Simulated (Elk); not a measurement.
# Collinear magnetic orders of CmSi2 with Elk, part 2 of 3

Wanted: the moments of CmSi2 and the energy of each order that was tried.

Elk 11.2.3 (patched build); LDA (Perdew-Wang) with U = 5.50 eV, J = 0.50 eV on Cm f; all-electron APW+lo, Dirac cores, scalar-relativistic bands.

So far. Step 2 (Start 1: ferro ++): After 30 cycles the largest moment stands at 6.91 μB.

### 3. Start 2: antiferro +-

An opposed order shows whether the pairs that it reverses prefer unlike signs.

File elk.in:

```
tasks
  0

xctype
  3

rgkmax
  7.0

nempty
  8

swidth
  0.001

reducebf
  0.7

epsengy
  1e-05

maxscl
  150

lmaxi
  3

spinpol
  .true.

sppath
  './'

avec
  -3.74449231595 3.74449231595 12.96352121493
  3.74449231595 -3.74449231595 12.96352121493
  3.74449231595 3.74449231595 -12.96352121493

atoms
  2
  'Cm.in'
  2
  0.0000000000 0.0000000000 0.0000000000   0.000000 0.000000 -0.750000
  0.7500000000 0.2500000000 0.5000000000   0.000000 0.000000 0.750000
  'Si.in'
  4
  0.4170000000 0.4170000000 0.0000000000   0.000000 0.000000 0.000000
  0.1670000000 0.6670000000 0.5000000000   0.000000 0.000000 0.000000
  0.3330000000 0.8330000000 0.5000000000   0.000000 0.000000 0.000000
  0.5830000000 0.5830000000 0.0000000000   0.000000 0.000000 0.000000

ngridk
  8 8 8

dft+u
  1 1
  1 3 0.202121 0.018375
```

On the command line:

```bash
OMP_NUM_THREADS=4 elk
```

Numbers of over 12 decimals in the logs are rounded to 6 here.

The program printed:

```text
Warning(init1): few empty states an atom for a second variation :    8.000000000
 they are its basis, with spin, DFT+U, afieldc (12 by default), in Hartree-Fock and RDMFT; 30 and more for pressures
Warning(gndstate): core states of species 2 leak from the muffin-tin :   0.2038600455E-02
Warning(gndstate): forces or DFT+U at lmaxo under 8 : 6
  [figures from our tests cut]: type lmaxo 8 and lmaxapw 10

--- INFO.OUT ---
┌─────────────────────────┐
│ Elk code version 11.2.3 │
└─────────────────────────┘

All units are atomic (Hartree, Bohr, etc.)

┌─────────────────────────────────────────────────┐
│ Ground-state run starting from atomic densities │
└─────────────────────────────────────────────────┘

Lattice vectors :
  -3.744492316       3.744492316       12.96352121
   3.744492316      -3.744492316       12.96352121
   3.744492316       3.744492316      -12.96352121

Species : 1 (Cm)
 parameters loaded from : Cm.in
 name : curium
 nuclear charge    :   -96.00000000
 electronic charge :    96.00000000
 atomic mass :    450253.4561
 muffin-tin radius :    3.000000000
 number of radial points in muffin-tin :    797
 inner part over the whole radius :   0.9819647586E-02
 number on inner part of muffin-tin    :    574
 approximate nuclear radius :   0.1109296213E-03
 number of mesh points to nuclear radius :    305
 atomic positions (lattice), magnetic fields (Cartesian) :
  1 :   0.12500000  0.37500000  0.25000000    0.00000000  0.00000000 -0.75000000
  2 :  -0.12500000 -0.37500000 -0.25000000    0.00000000  0.00000000  0.75000000

Species : 2 (Si)
 parameters loaded from : Si.in
 name : silicon
 nuclear charge    :   -14.00000000
 electronic charge :    14.00000000
 atomic mass :    51196.73458
 muffin-tin radius :    2.126944522
 number of radial points in muffin-tin :    397
 inner part over the whole radius :   0.9624924325E-02
 number on inner part of muffin-tin    :    276
 approximate nuclear radius :   0.5963282101E-04
 number of mesh points to nuclear radius :    124
 atomic positions (lattice), magnetic fields (Cartesian) :
  1 :  -0.45800000 -0.20800000  0.25000000    0.00000000  0.00000000  0.00000000
  2 :   0.29200000  0.04200000 -0.25000000    0.00000000  0.00000000  0.00000000
  3 :   0.45800000  0.20800000 -0.25000000    0.00000000  0.00000000  0.00000000
  4 :  -0.29200000 -0.04200000  0.25000000    0.00000000  0.00000000  0.00000000

Total number of atoms per unit cell :    6
Total muffin-tin volume :    387.4139918
 ratio of muffin-tin to unit cell volume :   0.5328518035

Spin treatment :
 spin-polarised
 global magnetic field (Cartesian) :    0.000000000       0.000000000       0.000000000
 collinear magnetisation in z-direction

Number of Bravais lattice symmetries :   16
Number of crystal symmetries         :   16
Crystal has inversion symmetry
Real symmetric eigensolver will be used

k-point grid :      8     8     8
k-point offset :    0.000000000       0.000000000       0.000000000
k-point set is reduced with full crystal symmetry group
Total number of k-points :       59

Muffin-tin radius times maximum |G+k| :    7.000000000
 using average radius
Maximum |G+k| for APW functions       :    2.894998790
Maximum (1/2)|G+k|²                   :    4.190508996
Maximum |G| for potential and density :    12.00000000
Constant for pseudocharge density :    9
 order of it for each species :   16  16
 order of it for pair densities of each species (exact exchange by exxq0 0: 16) :   15   6
Radial integration step length :    1

G-vector grid sizes :     54    54    54
Number of G-vectors :    21189

Maximum angular momentum used for
 APW functions            :    8
 outer part of muffin-tin :    6
 inner part of muffin-tin :    3

Number of empty states         :     48
Total number of valence states :    150
Total number of core states    :    196

Third-order local-orbitals added for an l without core states : T
Total number of local-orbitals :     70

Exchange-correlation functional :      3     0     0
 Perdew-Wang/Ceperley-Alder, Phys. Rev. B 45, 13244 (1992)
 gradient requirement :    0
 local density approximation (LDA)

DFT+U calculation
 fully localised limit (FLL)
 see Phys. Rev. B 52, R5467 (1995)
 species : 1 (Cm), l = 3, U =   0.20212100, J =   0.01837500

Smearing type :    3
 Fermi-Dirac
Smearing width :   0.1000000000E-02
Effective electronic temperature (K) :    315.7750248

Mixing type :    3
 Broyden mixing, J. Phys. A: Math. Gen. 17, L317 (1984)

Kohn-Sham potential initialised from atomic data

┌──────────────────────────────┐
│ Self-consistent loop started │
└──────────────────────────────┘

┌─────────────────┐
│ Loop number : 1 │
└─────────────────┘

Energies :
 Fermi                       :     0.238835
 sum of occupied eigenvalues :     -40347.705525476
 electron kinetic            :      80063.075765119
 core electron kinetic       :      79662.861162287
 Coulomb                     :     -142836.95186705
 Coulomb potential           :     -119003.92069710
 nuclear-nuclear             :     -4402.8592507319
 electron-nuclear            :     -157936.36744381
 Hartree                     :      19502.274827488
 Madelung                    :     -83334.991518500
 xc potential                :     -1406.0711135902
 xc effective B-field        :    -0.806252
 external B-field            :      0.000000
 exchange                    :     -1060.7127363645
 correlation                 :     -24.851957487720
 DFT+U                       :      1.144559
 electron entropic           :    -0.28779933038599E-03
 total energy                :     -63858.296524973
 (external B-field energy excluded from total)

Density of states at Fermi energy :    83.16167402
 (states/Hartree/unit cell)

Estimated indirect band gap :   0.5948360576E-03
 from k-point 57 to k-point 38
Estimated direct band gap   :   0.6762483256E-02
 at k-point 53

Charges :
 core                        :    196.0000000
 valence                     :    52.00000000
 interstitial                :    10.29051831
 muffin-tins (core leakage)
  species : 1 (Cm)
   atom 1                    :    94.19340387     (  0.3427618623E-04)
   atom 2                    :    94.19340387     (  0.3427618623E-04)
  species : 2 (Si)
   atom 1                    :    12.33066849     (  0.2123272579E-02)
   atom 2                    :    12.33066849     (  0.2123272579E-02)
   atom 3                    :    12.33066849     (  0.2123272579E-02)
   atom 4                    :    12.33066849     (  0.2123272579E-02)
 total in muffin-tins        :    237.7094817
 total calculated charge     :    247.9912379
 total charge                :    248.0000000
 error                       :   0.8762138974E-02

Moments :
 interstitial                :   0.1721889944E-16
 muffin-tins
  species : 1 (Cm)
   atom 1                    :    6.518284436
   atom 2                    :   -6.518284436
  species : 2 (Si)
   atom 1                    :  -0.1311479943E-01
   atom 2                    :   0.1311479943E-01
   atom 3                    :   0.1311479943E-01
   atom 4                    :  -0.1311479943E-01
 total in muffin-tins        :    0.000000000
 total moment                :   0.1721889944E-16

[... earlier loops left out ...]

┌──────────────────┐
│ Loop number : 21 │
└──────────────────┘

Energies :
 Fermi                       :     0.375039
 sum of occupied eigenvalues :     -40331.492136110
 electron kinetic            :      80085.042142815
 core electron kinetic       :      79670.407298195
 Coulomb                     :     -142858.01231225
 Coulomb potential           :     -118973.86117582
 nuclear-nuclear             :     -4402.8592507319
 electron-nuclear            :     -158008.73204801
 Hartree                     :      19553.578986489
 Madelung                    :     -83371.081724345
 xc potential                :     -1441.7392889342
 xc effective B-field        :    -0.933751
 external B-field            :      0.000000
 exchange                    :     -1061.6906452174
 correlation                 :     -24.864012895171
 DFT+U                       :      1.244694
 electron entropic           :    -0.29278925809505E-03
 total energy                :     -63858.280426699
 (external B-field energy excluded from total)

Density of states at Fermi energy :    89.39589924
 (states/Hartree/unit cell)

Estimated indirect band gap :   0.7262605370E-04
 from k-point 47 to k-point 26
Estimated direct band gap   :   0.5924036824E-02
 at k-point 53

Charges :
 core                        :    196.0000000
 valence                     :    52.00000000
 interstitial                :    10.08801947
 muffin-tins (core leakage)
  species : 1 (Cm)
   atom 1                    :    94.53039468     (  0.3140403798E-04)
   atom 2                    :    94.53039468     (  0.3140403798E-04)
  species : 2 (Si)
   atom 1                    :    12.21279779     (  0.2038600455E-02)
   atom 2                    :    12.21279779     (  0.2038600455E-02)
   atom 3                    :    12.21279779     (  0.2038600455E-02)
   atom 4                    :    12.21279779     (  0.2038600455E-02)
 total in muffin-tins        :    237.9119805
 total calculated charge     :    247.9916398
 total charge                :    248.0000000
 error                       :   0.8360189487E-02

Moments :
 interstitial                :  -0.7804019110E-16
 muffin-tins
  species : 1 (Cm)
   atom 1                    :    6.993571800
   atom 2                    :   -6.993571800
  species : 2 (Si)
   atom 1                    :  -0.1334340474E-01
   atom 2                    :   0.1334340474E-01
   atom 3                    :   0.1334340474E-01
   atom 4                    :  -0.1334340474E-01
 total in muffin-tins        :    0.000000000
 total moment                :  -0.7804019110E-16

┌──────────────────────────────┐
│ Self-consistent loop stopped │
└──────────────────────────────┘

Warning : core states of species 2 leak from the muffin-tin :   0.2038600455E-02

Warning : forces or DFT+U at lmaxo under 8 : 6

Wrote STATE.OUT
```

The job ended after 5 min (4 threads of Arm Neoverse V2, shared host; peak memory 0.48 GiB).

Spin moment in the muffin-tin sphere by atom:

```csv
atom,spin moment in the muffin-tin sphere (μB)
Cm1,6.99
Cm2,-6.99
Si3,-0.01
Si4,0.01
Si5,0.01
Si6,-0.01
```

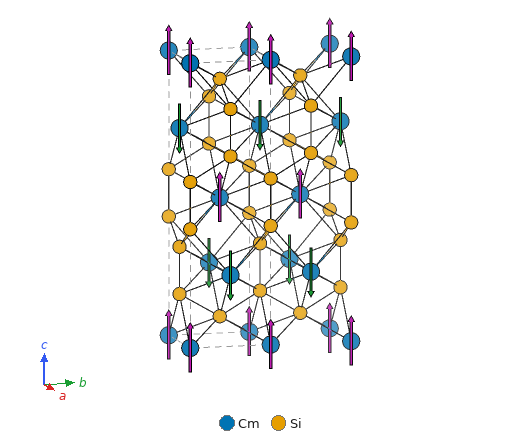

Spin moment in the muffin-tin sphere as arrows, the longest 6.99 μB. Up and down stand for the sign. Arrows give size and sign along the axis of quantisation, drawn up and down the page. The two directions have two colours. 1×2×1 conventional cells are drawn. Some periodic images of atoms are drawn too.

Read from the output:

```
density of states at the Fermi level : 3.285 states/eV/cell
moment between the spheres           : 0 μB
magnetization                        : 0 μB
final state                          : antiferromagnetic
```

It lies 20.7 meV a seeded atom under the first start, and its largest moment is 6.99 μB against 6.91 μB.

### 4. Run 3 (no spin polarisation)

A run without seeds gives the energy of the state without moments.

elk.in: that of step 3 with these lines changed.

```diff
@@ -15,5 +15,2 @@
 
-reducebf
-  0.7
-
 epsengy
@@ -26,5 +23,2 @@
   3
-
-spinpol
-  .true.
 
@@ -42,4 +36,4 @@
   2
-  0.0000000000 0.0000000000 0.0000000000   0.000000 0.000000 -0.750000
-  0.7500000000 0.2500000000 0.5000000000   0.000000 0.000000 0.750000
+  0.0000000000 0.0000000000 0.0000000000   0.000000 0.000000 0.000000
+  0.7500000000 0.2500000000 0.5000000000   0.000000 0.000000 0.000000
   'Si.in'
```

On the command line:

```bash
OMP_NUM_THREADS=4 elk
```

The program printed:

```text
Warning(init1): few empty states an atom for a second variation :    8.000000000
 they are its basis, with spin, DFT+U, afieldc (12 by default), in Hartree-Fock and RDMFT; 30 and more for pressures
Warning(gndstate): core states of species 2 leak from the muffin-tin :   0.2026776460E-02
Warning(gndstate): forces or DFT+U at lmaxo under 8 : 6
  [figures from our tests cut]: type lmaxo 8 and lmaxapw 10

--- INFO.OUT ---
┌─────────────────────────┐
│ Elk code version 11.2.3 │
└─────────────────────────┘

[...]
atom 2                    :    12.18629798     (  0.2026776460E-02)
   atom 3                    :    12.18629798     (  0.2026776460E-02)
   atom 4                    :    12.18629798     (  0.2026776460E-02)
 total in muffin-tins        :    238.1518965
 total calculated charge     :    247.9914115
 total charge                :    248.0000000
 error                       :   0.8588466339E-02

┌──────────────────────────────┐
│ Self-consistent loop stopped │
└──────────────────────────────┘

Warning : core states of species 2 leak from the muffin-tin :   0.2026776460E-02

Warning : forces or DFT+U at lmaxo under 8 : 6

Wrote STATE.OUT

[key lines of the parts left out:]
total energy                :     -63857.866183217
```

Run time: 3.3 min. Hardware: 4 threads; peak memory 0.33 GiB; 12 min of CPU time.

This step gave:

```
density of states at the Fermi level : 1.451 states/eV/cell
final state                          : non-magnetic (no spin polarisation)
```

It lies 5615 meV a seeded atom over the first start.

[end of part 2 of 3]

[Logs and program files are shortened in this print: banners, set-up blocks, solver, clock and traceback lines can be left out without a mark of their own.]

[Logs are printed without paths, hosts, clocks, repeated set-up lines and the standing remarks that a program may print on its own settings, such as how far it seeks lower states.]

[Hosts, paths, dates, database ids (printed as entryN), source tags and the programs' standing remarks are cut or masked in the printed files.]

[Where a cell is said to come from a database of computed structures, the database is the Materials Project.]
